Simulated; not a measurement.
# BiPO4 (P2_1/m): Te_O, q = 0

Aim: the structure, spin and electronic states of Te_O in BiPO4 (P2_1/m) with charge 0. The model is a cell of 72 host atoms with 1 O taken out and 1 Te put in.

Method: plane-wave PAW DFT, PBEsol; relaxation and single points of a defect supercell.

## Step 1: The structure

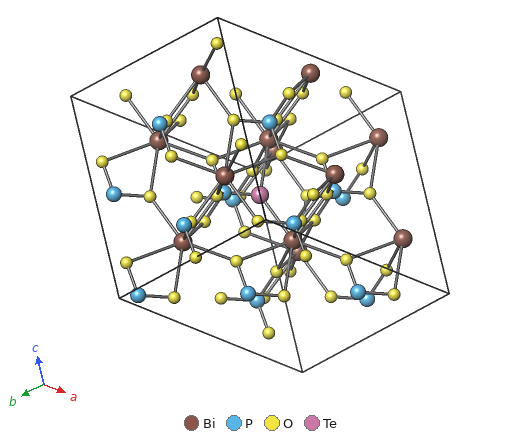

The cell as given, from a free direction (bismuth brown, phosphorus blue, oxygen yellow, tellurium pink). Some periodic images of atoms are drawn too.

The cell holds 72 atoms: 12 Bi, 12 P, 47 O and 1 Te. Cell: a = 11.875 Å, b = 8.609 Å, c = 9.460 Å, α = 87.0°, β = 94.4°, γ = 85.9°. It derives from BiPO4 (space group P2_1/m). Nearest the centre at fractional (0.638, 0.612, 0.659): Te71 at 0.00 Å, P47 at 1.54 Å, Bi6 at 2.42 Å, O53 at 2.47 Å, O56 at 2.57 Å, O59 at 2.57 Å, Bi42 at 2.68 Å, O57 at 2.87 Å.

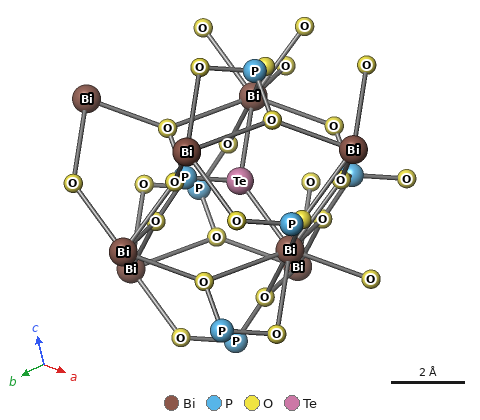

The atoms within 5 Å of the centre.

Screening for the image-charge correction: ε∞ = (4.41, 4.08, 4.45), ε0 = principal values (15.83, 29.24, 75.95), from a response run on this crystal (DFPT, PBEsol) at that run's own cell.

The cell's shortest repeat is 8.6 Å.

## Step 2: Relaxation, PBEsol

Each atom starts 0.05 Å or so off its site in a random direction. Forces are taken at one point at (¼, ¼, ¼).

File q0.relax/input.yaml:

```yaml
crystal:
  lattice:
    - [9.44390694, 7.19842271, -0.04803757]
    - [-4.72195347, 7.19842271, 0.02401879]
    - [-0.85945361, 0.0, 9.42134365]
  atoms:
    - { symbol: Bi, position: [0.29538225, 0.45461775, 0.06678718] }
    - { symbol: Bi, position: [0.62871558, 0.12128442, 0.06678718] }
    - { symbol: Bi, position: [0.96204891, 0.78795109, 0.06678718] }
    - { symbol: Bi, position: [0.03795109, 0.21204891, 0.43321282] }
    - { symbol: Bi, position: [0.37128442, 0.87871558, 0.43321282] }
    - { symbol: Bi, position: [0.70461775, 0.54538225, 0.43321282] }
    - { symbol: P, position: [0.13639872, 0.61360128, 0.32707914] }
    - { symbol: P, position: [0.46973205, 0.28026795, 0.32707914] }
    - { symbol: P, position: [0.80306538, 0.94693462, 0.32707914] }
    - { symbol: P, position: [0.19693462, 0.05306538, 0.17292086] }
    - { symbol: P, position: [0.53026795, 0.71973205, 0.17292086] }
    - { symbol: P, position: [0.86360128, 0.38639872, 0.17292086] }
    - { symbol: O, position: [0.1315654, 0.45024446, 0.40500711] }
    - { symbol: O, position: [0.46489873, 0.11691113, 0.40500711] }
    - { symbol: O, position: [0.79823207, 0.7835778, 0.40500711] }
    - { symbol: O, position: [0.18534699, 0.06465301, 0.33344211] }
    - { symbol: O, position: [0.51868032, 0.73131968, 0.33344211] }
    - { symbol: O, position: [0.85201366, 0.39798634, 0.33344211] }
    - { symbol: O, position: [0.08964118, 0.99216869, 0.09499289] }
    - { symbol: O, position: [0.42297451, 0.65883536, 0.09499289] }
    - { symbol: O, position: [0.75630784, 0.32550202, 0.09499289] }
    - { symbol: O, position: [0.20176793, 0.2164222, 0.09499289] }
    - { symbol: O, position: [0.53510127, 0.88308887, 0.09499289] }
    - { symbol: O, position: [0.8684346, 0.54975554, 0.09499289] }
    - { symbol: O, position: [0.24369216, 0.67449798, 0.40500711] }
    - { symbol: O, position: [0.57702549, 0.34116464, 0.40500711] }
    - { symbol: O, position: [0.91035882, 0.00783131, 0.40500711] }
    - { symbol: O, position: [0.14798634, 0.60201366, 0.16655789] }
    - { symbol: O, position: [0.48131968, 0.26868032, 0.16655789] }
    - { symbol: O, position: [0.81465301, 0.93534699, 0.16655789] }
    - { symbol: O, position: [0.02889477, 0.72110523, 0.34119355] }
    - { symbol: O, position: [0.3622281, 0.3877719, 0.34119355] }
    - { symbol: O, position: [0.69556144, 0.05443856, 0.34119355] }
    - { symbol: O, position: [0.30443856, 0.94556144, 0.15880645] }
    - { symbol: O, position: [0.6377719, 0.6122281, 0.15880645] }
    - { symbol: O, position: [0.97110523, 0.27889477, 0.15880645] }
    - { symbol: Bi, position: [0.29538225, 0.45461775, 0.56678718] }
    - { symbol: Bi, position: [0.62871558, 0.12128442, 0.56678718] }
    - { symbol: Bi, position: [0.96204891, 0.78795109, 0.56678718] }
    - { symbol: Bi, position: [0.03795109, 0.21204891, 0.93321282] }
    - { symbol: Bi, position: [0.37128442, 0.87871558, 0.93321282] }
    - { symbol: Bi, position: [0.70461775, 0.54538225, 0.93321282] }
    - { symbol: P, position: [0.13639872, 0.61360128, 0.82707914] }
    - { symbol: P, position: [0.46973205, 0.28026795, 0.82707914] }
    - { symbol: P, position: [0.80306538, 0.94693462, 0.82707914] }
    - { symbol: P, position: [0.19693462, 0.05306538, 0.67292086] }
    - { symbol: P, position: [0.53026795, 0.71973205, 0.67292086] }
    - { symbol: P, position: [0.86360128, 0.38639872, 0.67292086] }
    - { symbol: O, position: [0.1315654, 0.45024446, 0.90500711] }
    - { symbol: O, position: [0.46489873, 0.11691113, 0.90500711] }
    - { symbol: O, position: [0.79823207, 0.7835778, 0.90500711] }
    - { symbol: O, position: [0.18534699, 0.06465301, 0.83344211] }
    - { symbol: O, position: [0.51868032, 0.73131968, 0.83344211] }
    - { symbol: O, position: [0.85201366, 0.39798634, 0.83344211] }
    - { symbol: O, position: [0.08964118, 0.99216869, 0.59499289] }
    - { symbol: O, position: [0.42297451, 0.65883536, 0.59499289] }
    - { symbol: O, position: [0.75630784, 0.32550202, 0.59499289] }
    - { symbol: O, position: [0.20176793, 0.2164222, 0.59499289] }
    - { symbol: O, position: [0.53510127, 0.88308887, 0.59499289] }
    - { symbol: O, position: [0.8684346, 0.54975554, 0.59499289] }
    - { symbol: O, position: [0.24369216, 0.67449798, 0.90500711] }
    - { symbol: O, position: [0.57702549, 0.34116464, 0.90500711] }
    - { symbol: O, position: [0.91035882, 0.00783131, 0.90500711] }
    - { symbol: O, position: [0.14798634, 0.60201366, 0.66655789] }
    - { symbol: O, position: [0.48131968, 0.26868032, 0.66655789] }
    - { symbol: O, position: [0.81465301, 0.93534699, 0.66655789] }
    - { symbol: O, position: [0.02889477, 0.72110523, 0.84119355] }
    - { symbol: O, position: [0.3622281, 0.3877719, 0.84119355] }
    - { symbol: O, position: [0.69556144, 0.05443856, 0.84119355] }
    - { symbol: O, position: [0.30443856, 0.94556144, 0.65880645] }
    - { symbol: Te, position: [0.6377719, 0.6122281, 0.65880645] }
    - { symbol: O, position: [0.97110523, 0.27889477, 0.65880645] }
  host:
    repeats: [1, 1, 2]
    atoms:
      - { symbol: Bi, position: [0.29538225, 0.45461775, 0.13357436] }
      - { symbol: Bi, position: [0.62871558, 0.12128442, 0.13357436] }
      # ... 34 more atoms of the perfect host
basis:
  ecutwfc: 420
  xc_grid: 2
hamiltonian:
  xc: pbesol
kpoints:
  mp_grid: { grid: [1, 1, 1], shift: [0.25, 0.25, 0.25] }
scf:
  occupations: { method: fixed }
  max_iter: 60
output:
  forces: true
  charged_corrections:
    epsilon: [4.41, 4.08, 4.45]
    static_epsilon: [[43.13, 0.0, -29.93], [0.0, 29.24, 0.0], [-29.93, 0.0, 48.65]]
    defect_position: [0.637772, 0.612228, 0.658806]
relax:
  f_tol: 0.02
  max_steps: 80
  random_displacement: { amplitude: 0.05, seed: 9700 }
checkpoint:
  write: "../q0.relax.run"
  compress: false
  write_wavefunctions: true
  write_every: 100000
```

On the command line:

```
> dft run input.yaml --threads 4 --pin off --max-ram 7536MiB --backend cpu --events-out ev --progress --plain --runs-dir out
```

Numbers of over 12 decimals in the logs are rounded to 6 here.

Output:

```text
[... repeated set-up lines and file paths are left out, and long positions are rounded to six places ...]
Engine: dft, aarch64-unknown-linux-gnu
Pseudopotentials: kind: paw
Pseudopotential: Bi, paw, valence charge 15, recommended cutoff 420 eV (normal), Bi.paw
Pseudopotential: P, paw, valence charge 5, recommended cutoff 420 eV (normal), P.paw
Pseudopotential: O, paw, valence charge 6, recommended cutoff 420 eV (normal), O.paw
Pseudopotential: Te, paw, valence charge 16, recommended cutoff 420 eV (normal), Te.paw
Functional definition: PBEsol
  exchange = pbesol_x
  correlation = pbesol_c
Crystal: 72 atoms, lattice volume = 960.266 Å³
Basis set: ecut = 420 eV, 18785 PW (Γ), exchange–correlation on 160×120×128 points (8 copies of the dense FFT grid, shifted against one another)
Bands: 341, of which v1, the nominal top of the filled ones, is band 269 counted from 1 (268 counted from 0)
Symmetry: 1 space group operations
k-points: 1
Non-local potential: Bi, projectors of the file, l = 0: 2, l = 1: 2, l = 2: 2, l = 3: 2
Non-local potential: P, projectors of the file, l = 0: 2, l = 1: 2, l = 2: 2
Non-local potential: O, projectors of the file, l = 0: 2, l = 1: 2, l = 2: 1
Non-local potential: Te, projectors of the file, l = 0: 2, l = 1: 2, l = 2: 2, l = 3: 2
PAW form: soft (Blöchl's): semilocal exchange-correlation on the pseudo side does not see the compensation charge
PAW frozen core: Bi, regenerated for the run's functional, and the local potential with it (the file was generated under x = pbe(κ = 0.804, μ = 0.219515), c = pbe(β = 0.066725))
PAW frozen core: P, regenerated for the run's functional, and the local potential with it (the file was generated under x = pbe(κ = 0.804, μ = 0.219515), c = pbe(β = 0.066725))
PAW frozen core: O, regenerated for the run's functional, and the local potential with it (the file was generated under x = pbe(κ = 0.804, μ = 0.219515), c = pbe(β = 0.066725))
PAW frozen core: Te, regenerated for the run's functional, and the local potential with it (the file was generated under x = pbe(κ = 0.804, μ = 0.219515), c = pbe(β = 0.066725))
PAW one-centre angular grid: Bi, 590 points (default); XC on 64 Gauss nodes
PAW one-centre angular grid: P, 110 points (default); XC on 64 Gauss nodes
PAW one-centre angular grid: O, 110 points (default); XC on 64 Gauss nodes
PAW one-centre angular grid: Te, 590 points (default); XC on 64 Gauss nodes
Initial density: superposition of atomic densities (neutral atoms: chi_scale 0, normalization atom), corrected by the library's trained network
Initial wavefunctions: pseudopotential atomic-orbital guess
Functional: x = pbesol(κ = 0.804, μ = 0.123457), c = pbesol(β = 0.046)
SCF iter   1: F=—  HF=-189037.970206 eV  |F-HF|=—  |Δ(HF+E_count)|=         —  Δρ=1.41e-2  dr2=1.55e0  ethr=1.77e-3  ⟨swp⟩=6.0  Hψ=1324  notcnv=0  defer=67
preconditioner: auto → Resta (q_TF=auto, 2.477 Å⁻¹)  ε∞=3.4  [insulator: Δε(μ)=3.402 eV  Ē_g=17.830 eV  n_scr=246 (ndim 8)  ℏωp=27.5 eV  f_vac=0.080  ε∞_Penn≈3.4]
SCF iter   2: F=—  HF=-189037.555330 eV  |F-HF|=—  |Δ(HF+E_count)|=   4.15e-1  Δρ=3.02e-3  dr2=5.62e-2  ethr=2.88e-4  ⟨swp⟩=3.0  Hψ=516  notcnv=0  defer=67
SCF iter   3: F=—  HF=-189037.549178 eV  |F-HF|=—  |Δ(HF+E_count)|=   6.15e-3  Δρ=1.35e-3  dr2=1.49e-2  ethr=1.05e-5  ⟨swp⟩=3.0  Hψ=636  notcnv=0  defer=70
SCF iter   4: F=—  HF=-189037.550503 eV  |F-HF|=—  |Δ(HF+E_count)|=   1.32e-3  Δρ=7.14e-4  dr2=4.17e-3  ethr=2.77e-6  ⟨swp⟩=3.0  Hψ=553  notcnv=0  defer=70
SCF iter   5: F=—  HF=-189037.550266 eV  |F-HF|=—  |Δ(HF+E_count)|=   2.37e-4  Δρ=1.90e-4  dr2=3.13e-4  ethr=7.75e-7  ⟨swp⟩=3.0  Hψ=611  notcnv=0  defer=70
SCF iter   6: F=—  HF=-189037.550295 eV  |F-HF|=—  |Δ(HF+E_count)|=   2.87e-5  Δρ=5.61e-5  dr2=3.44e-5  ethr=5.82e-8  ⟨swp⟩=3.0  Hψ=634  notcnv=0  defer=70
SCF iter   7: F=-189037.550314 eV  HF=-189037.550315 eV  |F-HF|=1.46e-7  |Δ(HF+E_count)|=   1.99e-5  Δρ=2.32e-5  dr2=5.26e-6  ethr=1.86e-9  ⟨swp⟩=6.0  Hψ=1186  notcnv=0
SCF 1 converged in 7 iterations: F = -189037.550314 eV  dr2 = 5.26e-6
  greatest PAW one-centre occupation: 1.009 electrons in one spin orbital (limit 2), on the Te atom at site 70 (counted from 0), in its partial waves of l = 2
relax step   1: F+E_penalty+E_count = -189037.55031436 eV  Δ(F+E_penalty+E_count) = +0.000e0 eV  max|allowed force component| = 8.843e1 eV/Å  Δτ_max = 0.0000 Å  (7 SCF iters, dr2 threshold 1.00e-5 eV, accepted)
[... the SCF cycles and remarks between the steps are left out from here to the last step ...]
relax step   2: F+E_penalty+E_count = -189055.55189067 eV  Δ(F+E_penalty+E_count) = -1.800e1 eV  max|allowed force component| = 2.032e1 eV/Å  Δτ_max = 0.1991 Å  (6 SCF iters, dr2 threshold 1.00e-4 eV, accepted)
relax step   3: F+E_penalty+E_count = -189060.59310317 eV  Δ(F+E_penalty+E_count) = -5.041e0 eV  max|allowed force component| = 6.541e0 eV/Å  Δτ_max = 0.1950 Å  (6 SCF iters, dr2 threshold 1.00e-4 eV, accepted)
relax step   4: F+E_penalty+E_count = -189062.95733022 eV  Δ(F+E_penalty+E_count) = -2.364e0 eV  max|allowed force component| = 2.171e0 eV/Å  Δτ_max = 0.1983 Å  (7 SCF iters, dr2 threshold 1.00e-4 eV, accepted)
relax step   5: F+E_penalty+E_count = -189063.38377168 eV  Δ(F+E_penalty+E_count) = -4.264e-1 eV  max|allowed force component| = 8.087e-1 eV/Å  Δτ_max = 0.1425 Å  (6 SCF iters, dr2 threshold 1.00e-4 eV, accepted)
relax step   6: F+E_penalty+E_count = -189063.51929511 eV  Δ(F+E_penalty+E_count) = -1.355e-1 eV  max|allowed force component| = 3.734e-1 eV/Å  Δτ_max = 0.2000 Å  (5 SCF iters, dr2 threshold 7.20e-5 eV, accepted)
relax step   7: F+E_penalty+E_count = -189063.61431145 eV  Δ(F+E_penalty+E_count) = -9.502e-2 eV  max|allowed force component| = 2.781e-1 eV/Å  Δτ_max = 0.1961 Å  (7 SCF iters, dr2 threshold 1.93e-5 eV, accepted)
relax step   8: F+E_penalty+E_count = -189063.68833325 eV  Δ(F+E_penalty+E_count) = -7.402e-2 eV  max|allowed force component| = 3.890e-1 eV/Å  Δτ_max = 0.2000 Å  (7 SCF iters, dr2 threshold 1.65e-5 eV, accepted)
relax step   9: F+E_penalty+E_count = -189063.72127384 eV  Δ(F+E_penalty+E_count) = -3.294e-2 eV  max|allowed force component| = 3.010e-1 eV/Å  Δτ_max = 0.0494 Å  (5 SCF iters, dr2 threshold 8.40e-5 eV, accepted)
relax step  10: F+E_penalty+E_count = -189063.73038736 eV  Δ(F+E_penalty+E_count) = -9.114e-3 eV  max|allowed force component| = 1.274e-1 eV/Å  Δτ_max = 0.2000 Å  (6 SCF iters, dr2 threshold 5.42e-5 eV, accepted)
relax step  11: F+E_penalty+E_count = -189063.72778107 eV  Δ(F+E_penalty+E_count) = +2.606e-3 eV  max|allowed force component| = 1.824e-1 eV/Å  Δτ_max = 0.1098 Å  (7 SCF iters, dr2 threshold 2.90e-6 eV, rejected (line search))
relax step  12: F+E_penalty+E_count = -189063.74398741 eV  Δ(F+E_penalty+E_count) = -1.360e-2 eV  max|allowed force component| = 6.791e-2 eV/Å  Δτ_max = 0.0549 Å  (8 SCF iters, accepted)
relax step  13: F+E_penalty+E_count = -189063.74564964 eV  Δ(F+E_penalty+E_count) = -1.662e-3 eV  max|allowed force component| = 3.233e-2 eV/Å  Δτ_max = 0.0158 Å  (6 SCF iters, dr2 threshold 8.26e-7 eV, accepted)
relax step  14: F+E_penalty+E_count = -189063.74613796 eV  Δ(F+E_penalty+E_count) = -4.883e-4 eV  max|allowed force component| = 2.278e-2 eV/Å  Δτ_max = 0.0060 Å  (7 SCF iters, accepted)
relax step  15: F+E_penalty+E_count = -189063.74625101 eV  Δ(F+E_penalty+E_count) = -1.131e-4 eV  max|allowed force component| = 3.660e-2 eV/Å  Δτ_max = 0.0114 Å  (7 SCF iters, accepted)
relax step  16: F+E_penalty+E_count = -189063.74662919 eV  Δ(F+E_penalty+E_count) = -3.782e-4 eV  max|allowed force component| = 1.354e-2 eV/Å  Δτ_max = 0.0040 Å  (5 SCF iters, dr2 threshold 6.65e-7 eV, accepted)
iter 1 solved again at ethr=3.32e-11 eV; its pass at ethr=3.10e-3 eV (dr2=1.79e-7 eV) is discarded
SCF iter   1: F=—  HF=-189063.746448 eV  |F-HF|=—  |Δ(HF+E_count)|=         —  Δρ=4.62e-6  dr2=1.79e-7  ethr=3.32e-11  ⟨swp⟩=1.0  Hψ=808  notcnv=0  defer=68
SCF iter   2: F=—  HF=-189063.746629 eV  |F-HF|=—  |Δ(HF+E_count)|=   1.81e-4  Δρ=2.53e-6  dr2=6.51e-8  ethr=1.86e-11  ⟨swp⟩=3.0  Hψ=1279  notcnv=0
SCF iter   3: F=-189063.746629 eV  HF=-189063.746629 eV  |F-HF|=5.91e-9  |Δ(HF+E_count)|=   3.30e-8  Δρ=1.42e-6  dr2=2.17e-8  ethr=1.21e-11  ⟨swp⟩=2.0  Hψ=1007  notcnv=0
SCF 17 converged in 3 iterations: F = -189063.746629 eV  dr2 = 2.17e-8
relax step  17: F+E_penalty+E_count = -189063.74662923 eV  Δ(F+E_penalty+E_count) = -3.722e-8 eV  max|allowed force component| = 1.354e-2 eV/Å  Δτ_max = 0.0000 Å  (3 SCF iters, accepted)
NSCF: frozen V_eff on 1 k-points
the band table was solved once a step of the walk had ended and its energy, with any forces and stress, was formed, with the checks that follow a solve (1555 applications of the Hamiltonian). They found nothing against the state; [...]
SCF converged after 3 iterations
Free energy (F): -189063.746629 eV
Harris-Foulkes:  -189063.746629 eV  (|F-HF|=5.91e-9)
Internal energy: -189063.746629 eV  (E = F + TS)
E sigma→0 (E₀):  -189063.746629 eV
Fermi energy:    8.045194 eV
--- Per-component energies (eV) ---
  E_band       = -2077.745142
  E_kinetic    = 13051.805076
  E_local      = -37985.403616  (includes V_loc(G=0)·N_el)
  E_nonlocal   = 9141.448912
  E_hartree    = 13178.337434
  E_xc         = -6141.000378
  E_vxc        = -7026.968709  (∫ρ·V_xc dr)
  E_paw        = -144516.180149  (= ΣΔE_a)
  E_vpaw       = -5615.410852  (= ΣTr[D̂ρ^β])
  E_aug_tail   = 0.109952  (compensation charges beyond the density's cutoff)
  E_ewald      = -35796.527386
  E_core_change = 3.663526  (= ΣΔE_core)
  E_smearing   = -0.000000  (= −TS)
  E_closure    = -0.000000  (closes the sum)
  Σ components = -189063.746629   (vs F -189063.746629, Δ=0.00e0)
--- Forces (eV/Å), atoms counted from 1 ---
  atom   1  Bi    -0.00041758    -0.00102922     0.00162724
  atom   2  Bi    -0.00004818    -0.00003710    -0.00081237
  [... 3 atoms left out ...]
  atom   6  Bi    -0.00025118    -0.00058377     0.00313489
  [... 35 atoms left out ...]
  atom  42  Bi    -0.00229311    -0.00100016    -0.00052989
  [... 4 atoms left out ...]
  atom  47  P      0.00218784     0.00527474     0.00445438
  atom  48  P      0.00072643    -0.01353792     0.01232835
  [... 4 atoms left out ...]
  atom  53  O     -0.00308850     0.00071386    -0.00270164
  [... 2 atoms left out ...]
  atom  56  O     -0.00589638    -0.00602559    -0.00648954
  atom  57  O      0.00182640     0.00462015    -0.00009965
  [... 1 atom left out ...]
  atom  59  O     -0.00086952    -0.00174658     0.00024419
  atom  60  O     -0.00357228     0.00758254    -0.00196935
  [... 10 atoms left out ...]
  atom  71  Te     0.00079741     0.00105294     0.00158125
  [... 1 atom left out ...]
  max |Σ_I F_I| component: 4.06e-5 eV/Å
--- Band table (eV) ---
  k-point 0: bands = ["-27.4142", "-27.3756", "-27.2972", "-27.1907", [... 333 left out ...] "17.1002", "17.1199", "17.1705", "17.2173"]
--- Relaxed structure (17 steps of the walk, 16 accepted, 0 SCFs on fresh bases) ---
  F+E_penalty+E_count = -189063.74662923 eV   max|allowed force component| = 1.354e-2 eV/Å
  atoms:
    - { symbol: Bi, position: [0.297628, 0.455771, 0.063590] }
    - { symbol: Bi, position: [0.629614, 0.111774, 0.064823] }
    [... 3 atoms left out ...]
    - { symbol: Bi, position: [0.708071, 0.519235, 0.392396] }
    [... 35 atoms left out ...]
    - { symbol: Bi, position: [0.709051, 0.534765, 0.941607] }
    [... 4 atoms left out ...]
    - { symbol: P, position: [0.498233, 0.752064, 0.684737] }
    - { symbol: P, position: [0.863855, 0.373356, 0.670829] }
    [... 4 atoms left out ...]
    - { symbol: O, position: [0.489551, 0.738586, 0.845631] }
    [... 2 atoms left out ...]
    - { symbol: O, position: [0.407951, 0.668061, 0.597988] }
    - { symbol: O, position: [0.761223, 0.311237, 0.584015] }
    [... 1 atom left out ...]
    - { symbol: O, position: [0.492322, 0.921836, 0.617875] }
    - { symbol: O, position: [0.883319, 0.530925, 0.594315] }
    [... 10 atoms left out ...]
    - { symbol: Te, position: [0.684808, 0.671392, 0.650231] }
    [... 1 atom left out ...]
```

Run time: 4.1 min. Hardware: 4 threads of Arm Neoverse V2, shared host; peak memory 1.9 GiB.

(Part 1 of 2 ends here.)

[Logs are printed without paths, hosts, clocks, repeated set-up lines and the standing remarks that a program may print on its own settings, such as how far it seeks lower states.]

[Hosts, paths, dates, database ids (printed as entryN), source tags and the programs' standing remarks are cut or masked in the printed files.]

[A defect's name tells the site on which it was built; relaxed atoms can leave that site.]

[For some hosts the program warned that the k-mesh of the response run may be too coarse for force constants and the static dielectric constant; such warnings are not shown here.]
